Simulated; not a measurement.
**H₃NS₂Si: reading failed and doubtful runs**

4 inputs were typed for H₃NS₂Si. Each is run as it stands; the log then has to tell whether the result can be used.

Computed with an electronic-structure code, Gaussian basis. Level: the settings change from run to run.

### Step 1. The relaxed structure

An earlier PBE0-D4 in a triple-zeta def2 set relaxation fixed the geometry.

SMILES `N[SiH]1SS1`, 7 atoms, charge 0, spin multiplicity 1.

Atoms are counted from 1 here; the program's logs count them from 0.

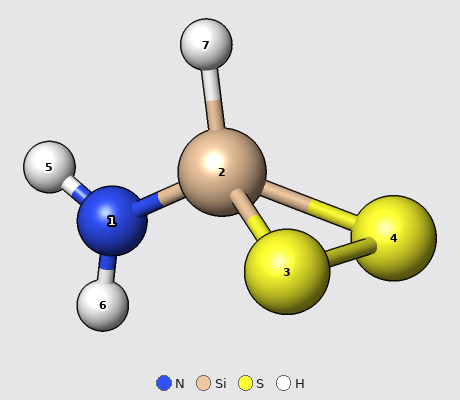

The geometry (nitrogen blue, silicon light orange, sulfur yellow, hydrogen white); atoms are numbered from 1 in the order of the file.

### Step 2. Input 1

The input, in.yaml:

```yaml
crystal:
  periodic: [false, false, false]
  atoms:
    - {symbol: N, position_ang: [-0.795824, 0.856440, -0.239505]}
    - {symbol: Si, position_ang: [0.511309, -0.187826, -0.047383]}
    - {symbol: S, position_ang: [0.789086, -1.309123, 1.701399]}
    - {symbol: S, position_ang: [0.296139, -2.268268, -0.178829]}
    - {symbol: H, position_ang: [-0.707830, 1.740832, -0.708623]}
    - {symbol: H, position_ang: [-1.722010, 0.664141, 0.101149]}
    - {symbol: H, position_ang: [1.690329, 0.435903, -0.674009]}
basis:
  gaussian: {orbitals: def2-TZVPP}
total_charge: -1
magnetization: {spin_polarized: false, initial_magnetization: 1}
hamiltonian: {xc: {name: HF}}
correlation: {method: ccsd}
```

Run with:

```
$ dft run in.yaml --threads 2 --pin off --events-out ev --progress --plain --max-ram 4352MiB
```

Log:

```text
Functional definition: HF
  name "HF"
  cite "Fock, Z. Phys. 61, 126 (1930) doi:10.1007/BF01340294"
  parent pbe
  exchange = exact_x
  correlation = 0
1150 factors; integrals over basis functions are off by at most 1.0e-3 eV
mean field evaluation 1: about -31026.1116 eV, gradient 2.6e1 eV
mean field evaluation 2: about -31026.1304 eV, gradient 2.6e1 eV
mean field evaluation 4: about -31028.2757 eV, gradient 3.3e0 eV
mean field evaluation 8: about -31028.3174 eV, gradient 8.8e-2 eV
mean field evaluation 16: about -31027.8122 eV, gradient 1.4e1 eV
mean field evaluation 32: about -31026.7068 eV, gradient 2.3e0 eV
mean field evaluation 64: about -31026.8212 eV, gradient 1.0e-2 eV
mean field evaluation 96: about -31025.8817 eV, gradient 6.2e0 eV
mean field evaluation 128: about -31024.9026 eV, gradient 8.9e-3 eV
mean field evaluation 160: about -31026.5096 eV, gradient 3.1e0 eV
mean field evaluation 192: about -31025.0769 eV, gradient 5.2e0 eV
mean field -31028.31745974 eV, -1140.2696348965 hartree, gradient 2.6e-6 eV, S^2 0.750000; 6 other end points of the search recorded, 0 dependent functions left out
mean field evaluation 224: about -31026.8427 eV, gradient 4.3e-2 eV
determinant -31028.31745974 eV, -1140.2696348965 hartree, with singles and doubles -31048.43995807 eV, -1141.0091230706 hartree
determinant -31026.82118907 eV, -1140.2146479635 hartree, with singles and doubles -31046.92679601 eV, -1140.9535153905 hartree
determinant -31025.92439130 eV, -1140.1816912532 hartree, with singles and doubles -31046.33889837 eV, -1140.9319105509 hartree
determinant -31024.90263870 eV, -1140.1441425379 hartree, with singles and doubles -31045.31432489 eV, -1140.8942581697 hartree
16 core orbitals not correlated: weight in the atoms' cores, before any rotation towards them, 1.000 or more for the frozen orbitals, at most 0.000 for the correlated occupied ones
reference -31028.31745974 eV, -1140.2696348965 hartree; 13, 12 occupied and 170, 171 virtual orbitals, 1150 factors
second order -18.97902387 eV of doubles, -0.08975132 eV of singles
cycle   1  -19.93788281 eV  change   -9.2e-1 eV  update   2.5e-2
cycle   2  -19.97774054 eV  change   -4.0e-2 eV  update   6.0e-3
cycle   3  -19.97661048 eV  change    1.1e-3 eV  update   4.2e-3
cycle   4  -19.97689704 eV  change   -2.9e-4 eV  update   2.4e-3
cycle   5  -19.97745974 eV  change   -5.6e-4 eV  update   1.7e-3
cycle   6  -19.97714026 eV  change    3.2e-4 eV  update   8.5e-4
cycle   7  -19.97726166 eV  change   -1.2e-4 eV  update   4.1e-4
cycle   8  -19.97732636 eV  change   -6.5e-5 eV  update   1.4e-4
cycle   9  -19.97727653 eV  change    5.0e-5 eV  update   6.9e-5
Error: SIGTERM received: run cancelled behind 233 evaluations of the mean field
```

It took 8.6 min on 2 threads of Arm Neoverse V2, shared host.

**Diagnosis.** The job was cancelled at its limit on wall time, after 233 evaluations of the mean field. The size of the job: 7 atoms, 199 basis functions. Fix: restart with a longer limit. The input also asks for charge -1 and multiplicity 2, not those of the species named; set them back first.

### Step 3. Input 2

The input, in.yaml:

```yaml
crystal:
  periodic: [false, false, false]
  atoms:
    - {symbol: N, position_ang: [-0.795824, 0.856440, -0.239505]}
    - {symbol: Si, position_ang: [0.511309, -0.187826, -0.047383]}
    - {symbol: S, position_ang: [0.789086, -1.309123, 1.701399]}
    - {symbol: S, position_ang: [0.296139, -2.268268, -0.178829]}
    - {symbol: H, position_ang: [-0.707830, 1.740832, -0.708623]}
    - {symbol: h, position_ang: [-1.722010, 0.664141, 0.101149]}
    - {symbol: H, position_ang: [1.690329, 0.435903, -0.674009]}
basis:
  gaussian: {orbitals: 6-31G}
total_charge: -1
magnetization: {spin_polarized: true, initial_magnetization: 1}
hamiltonian: {xc: {name: PBEsol}, dispersion: d3bj}
accuracy: high
scf: {lower_state_search: off}
```

Launched as before.

Log:

```text
Error: YAML parse error: error: line 9 column 16: `h` is not an element symbol (H … Og, case-exact)
  --> <input>:9:16
   |
 7 |     - {symbol: S, position_ang: [0.296139, -2.268268, -0.178829]}
 8 |     - {symbol: H, position_ang: [-0.707830, 1.740832, -0.708623]}
 9 |     - {symbol: h, position_ang: [-1.722010, 0.664141, 0.101149]}
   |                ^ `h` is not an element symbol (H … Og, case-exact)
10 |     - {symbol: H, position_ang: [1.690329, 0.435903, -0.674009]}
11 | basis:
   |
```

It took 0.05 s on 2 threads of Arm Neoverse V2, shared host.

What is wrong: The program refused the input. An element symbol is wrong. It also asks for charge -1 and multiplicity 2, another species or state than the molecule above. Fix: correct the symbol, and set charge and spin to those of the species named.

### Step 4. Input 3

The input, in.yaml:

```yaml
crystal:
  periodic: [false, false, false]
  atoms:
    - {symbol: N, position_ang: [-0.795824, 0.856440, -0.239505]}
    - {symbol: Si, position_ang: [0.511309, -0.187826, -0.047383]}
    - {symbol: S, position_ang: [0.789086, -1.309123, 1.701399]}
    - {symbol: S, position_ang: [0.296139, -2.268268, -0.178829]}
    - {symbol: H, position_ang: [-0.707830, 1.740832, -0.708623]}
    - {symbol: H, position_ang: [-1.722010, 0.664141, 0.101149]}
    - {symbol: H, position_ang: [1.690329, 0.435903, -0.674009]}
basis:
  gaussian: {orbitals: 6-31G}
hamiltonian: {xc: {name: PBE1PBE}}
output: {forces: true}
```

Same command.

Log:

```text
Error: YAML parse error: error: line 13 column 19: hamiltonian.xc: no functional is named "PBE1PBE"; the names, which are not case-sensitive, are SVWN5, SPW92, PBE, PBE0, PBEsol, revPBE, revPBE0, RPBE, rPW86-PBE, HSE06, wPBEh, LC-wPBE, HISS, HF, BLYP, B3LYP, B3LYP5, BHLYP, CAM-B3LYP, r2SCAN, r2SCANh, r2SCAN0, r2SCAN50, B97, wB97, wB97X, wB97X-V, B97M-V, wB97M-V, B2PLYP, B2GP-PLYP, PBE0-DH, PBE-QIDH
  --> <input>:13:19
   |
11 | basis:
12 |   gaussian: {orbitals: 6-31G}
13 | hamiltonian: {xc: {name: PBE1PBE}}
   |                   ^ hamiltonian.xc: no functional is named "PBE1PBE"; the names, which are not case-sensitive, are SVWN5, SPW92, PBE, PBE0, PBEsol, revPBE, revPBE0, RPBE, rPW86-PBE, HSE06, wPBEh, LC-wPBE, HISS, HF, BLYP, B3LYP, B3LYP5, BHLYP, CAM-B3LYP, r2SCAN, r2SCANh, r2SCAN0, r2SCAN50, B97, wB97, wB97X, wB97X-V, B97M-V, wB97M-V, B2PLYP, B2GP-PLYP, PBE0-DH, PBE-QIDH
14 | output: {forces: true}
   |
```

Run time: 0.05 s. Hardware: 2 threads of Arm Neoverse V2, shared host.

Diagnosis: Refused before any calculation. The method's name isn't one that the program takes here. To mend it, name a functional that the program knows.

### Step 5. Input 4

The input, in.yaml:

```yaml
crystal:
  periodic: [false, false, false]
  atoms:
    - {symbol: N, position_ang: [-0.837819, 0.718680, -0.080169]}
    - {symbol: Si, position_ang: [0.713198, -0.234942, 0.073424]}
    - {symbol: S, position_ang: [0.834241, -1.330217, 1.623075]}
    - {symbol: S, position_ang: [0.111816, -2.441551, -0.230773]}
    - {symbol: H, position_ang: [-0.792819, 1.654194, -0.945665]}
    - {symbol: H, position_ang: [-1.685892, 0.800629, 0.120796]}
    - {symbol: H, position_ang: [1.582287, 0.645199, -0.717915]}
basis:
  gaussian: {orbitals: def2-mTZVP}
magnetization: {spin_polarized: true, initial_magnetization: 2}
hamiltonian: {xc: {name: B3LYP}}
scf: {lower_state_search: light}
relax: {f_tol: 0.0001, max_steps: 3}
output: {forces: true}
```

The command is unchanged.

Log:

```text
Functional definition: B3LYP
  name "B3LYP"
  cite "Stephens, Devlin, Chabalowski & Frisch, J. Phys. Chem. 98, 11623 (1994) doi:10.1021/j100096a001"
  cite "Becke, Phys. Rev. A 38, 3098 (1988) doi:10.1103/PhysRevA.38.3098"
  cite "Lee, Yang & Parr, Phys. Rev. B 37, 785 (1988) doi:10.1103/PhysRevB.37.785"
  cite "Vosko, Wilk & Nusair, Can. J. Phys. 58, 1200 (1980) doi:10.1139/p80-159"
  parameter a0 = 0.2
  parameter ax = 0.72
  parameter ac = 0.81
  exchange = (1 - a0 - ax)*slater_x + ax*b88_x + a0*exact_x
  correlation = (1 - ac)*vwn_rpa_c + ac*lyp_c
905 factors; integrals over basis functions are off by at most 5.2e-4 eV
mean field evaluation 1: about -31077.6319 eV, gradient 4.8e1 eV
mean field evaluation 2: about -31034.4293 eV, gradient 8.6e1 eV
mean field evaluation 4: about -31085.8621 eV, gradient 1.1e1 eV
mean field evaluation 8: about -31086.5331 eV, gradient 1.1e-1 eV
mean field evaluation 16: about -31086.5547 eV, gradient 1.3e-3 eV
mean field -31086.55468037 eV, -1142.4098132800 hartree, gradient 3.5e-5 eV, S^2 2.008046; 2 other end points of the search recorded, 0 dependent functions left out
the calculation of the forces begins
reference -31086.55492128 eV, -1142.4098221333 hartree; 29, 27 occupied and 65, 67 virtual orbitals, 905 factors
relax step   1: F+E_penalty+E_count = -31086.55468037 eV  Δ(F+E_penalty+E_count) = +0.000e0 eV  max|allowed force component| = 1.138e1 eV/Å  Δτ_max = 0.0000 Å  (45 SCF iters, accepted)
these checks for a lower state are left out or cut short: starts, cluster_reference, orbital_swaps, neighbouring_geometries, increment
905 factors; integrals over basis functions are off by at most 5.1e-4 eV
mean field evaluation 32: about -31089.4232 eV, gradient 7.3e-4 eV
mean field -31089.42318092 eV, -1142.5152287311 hartree, gradient 2.2e-5 eV, S^2 2.009813; 0 other end points of the search recorded, 0 dependent functions left out
the calculation of the forces begins
reference -31089.42342232 eV, -1142.5152376022 hartree; 29, 27 occupied and 65, 67 virtual orbitals, 905 factors
relax step   2: F+E_penalty+E_count = -31089.42318092 eV  Δ(F+E_penalty+E_count) = -2.869e0 eV  max|allowed force component| = 2.539e0 eV/Å  Δτ_max = 0.1915 Å  (45 SCF iters, accepted)
these checks for a lower state are left out or cut short: starts, cluster_reference, orbital_swaps, neighbouring_geometries, increment
905 factors; integrals over basis functions are off by at most 4.9e-4 eV
mean field -31089.74998088 eV, -1142.5272384078 hartree, gradient 2.0e-5 eV, S^2 2.011385; 0 other end points of the search recorded, 0 dependent functions left out
the calculation of the forces begins
reference -31089.75021810 eV, -1142.5272471258 hartree; 29, 27 occupied and 65, 67 virtual orbitals, 905 factors
relax step   3: F+E_penalty+E_count = -31089.74998088 eV  Δ(F+E_penalty+E_count) = -3.268e-1 eV  max|allowed force component| = 1.004e0 eV/Å  Δτ_max = 0.2000 Å  (44 SCF iters, accepted)
Error: geometry relaxation did not converge after 3 steps: max|allowed force component| = 1.00e0 eV/Å (threshold 1.0e-4). Raise `relax.max_steps` over both its present limit and 3, loosen `relax.f_tol`, or start from a geometry closer to equilibrium. Where this run's directory can be resumed (`checkpoint.write`), a resume goes on for up to `relax.max_steps` more
```

It took 10 s on 2 threads of Arm Neoverse V2, shared host; peak memory 0.26 GiB.

Diagnosis: It stopped unconverged. The relaxation is allowed too few steps for its threshold. The start was also shaken off the relaxed geometry, so there is far to go. It also asks for charge 0 and multiplicity 3, another species or state than the molecule above. Its coordinates are also moved off the relaxed structure. Cure: raise relax.max_steps, and set charge and spin to those of the species named.

### Step 6. How the tries ended

| input | level | ended | cause | time |
| --- | --- | --- | --- | --- |
| 1 | CCSD/def2-TZVPP | timeout | the time limit | 8.6 min |
| 2 | PBEsol/6-31G | refused | an element symbol is wrong | 0.05 s |
| 3 | PBE1PBE/6-31G | refused | the method's name isn't one that the program takes here | 0.05 s |
| 4 | B3LYP/def2-mTZVP | not converged | the relaxation is allowed too few steps for its threshold | 10 s |

In words: 1 timeout, 2 refused, 1 not converged. A refusal costs next to no computing time.
